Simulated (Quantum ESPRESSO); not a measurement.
# Neighbours in ScS, shell by shell

ScS (space group Fm3̄m, No. 225), with a = 5.097 Å. The picture shows the structure after relaxing cell and atoms with LDA in Quantum ESPRESSO.

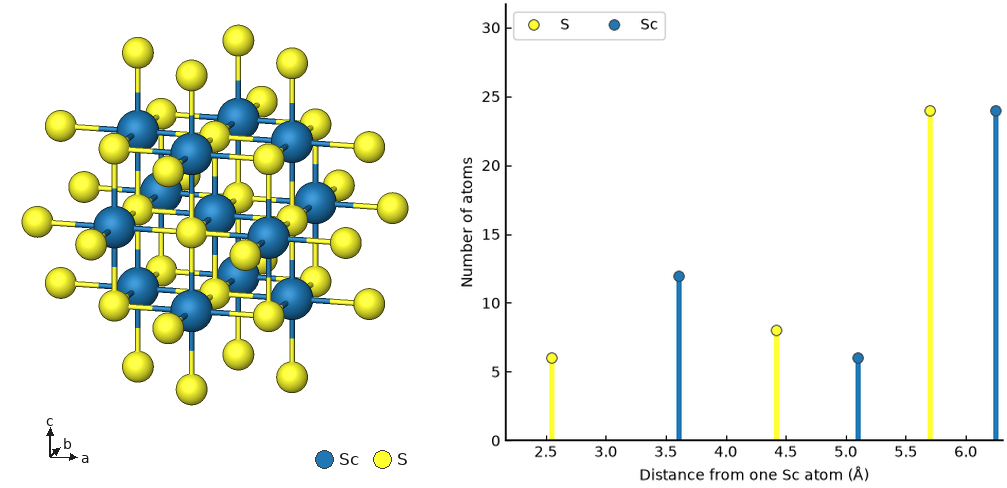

Counting outward from one Sc, the atoms come in shells: 6 S at 2.55 Å, 12 Sc at 3.60 Å, 8 S at 4.41 Å and 6 Sc at 5.10 Å. A pair distribution function has its peaks at these distances, each broadened by the atoms' motion. The nearest other Sc atoms lie 3.60 Å away, 1.41 times as far as the first shell.

| distance (Å) | element | atoms |
| --- | --- | --- |
| 2.549 | S | 6 |
| 3.604 | Sc | 12 |
| 4.414 | S | 8 |
| 5.097 | Sc | 6 |
| 5.699 | S | 24 |
| 6.243 | Sc | 24 |

Run time: 19 s on 4 MPI ranks of Arm Neoverse V1, shared host (Quantum ESPRESSO's pw.x, cell relaxation, LDA, ScS, 2 atoms, k-mesh 10×10×10, cutoff 612.3 eV).

[This study's Quantum ESPRESSO runs used version 7.5.]
